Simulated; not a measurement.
The compound is Sr₃SbP (space group Pm-3m, No. 221), taken as the input geometry of an electronic-structure calculation (not necessarily at equilibrium).

```
CELL_PARAMETERS angstrom
5.74000 0.00000 0.00000
0.00000 5.74000 0.00000
0.00000 0.00000 5.74000
ATOMIC_POSITIONS crystal
Sr 0.00000 0.50000 0.50000
Sr 0.50000 0.00000 0.50000
Sr 0.50000 0.50000 0.00000
Sb 0.00000 0.00000 0.00000
P 0.50000 0.50000 0.50000
```

Analyse the octahedral framework, with x, y, z the pseudocubic axes in the order of the Glazer symbol.

P at the centres, Sr at the shared corners, Sb in the cavities: an anti-perovskite framework of corner-sharing octahedra.

The octahedra are not tilted (under 0.5° about every axis): a⁰a⁰a⁰.

P–Sr–P angles along x: 180.0°; along y: 180.0°; along z: 180.0°.

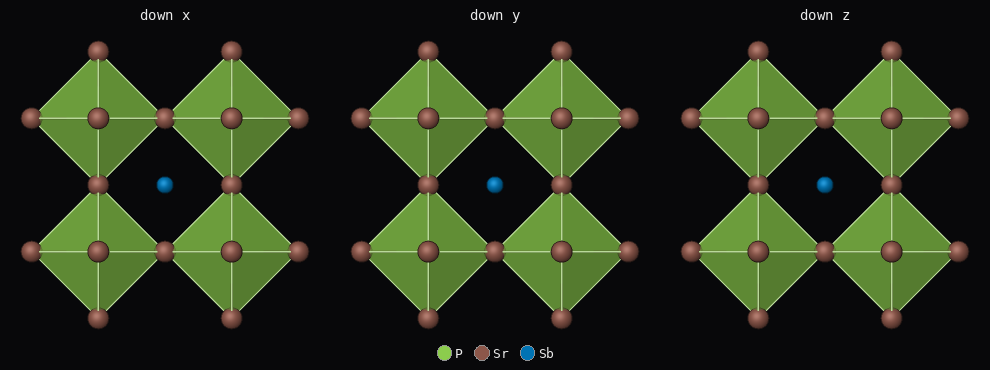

Blocks of 2 × 2 × 2 octahedra, seen down the three pseudocubic axes x, y and z (centre-to-centre directions).

The PBEsol single point behind this (5 atoms in its input) took 13 s on one thread (processor not recorded). The program was a development build.
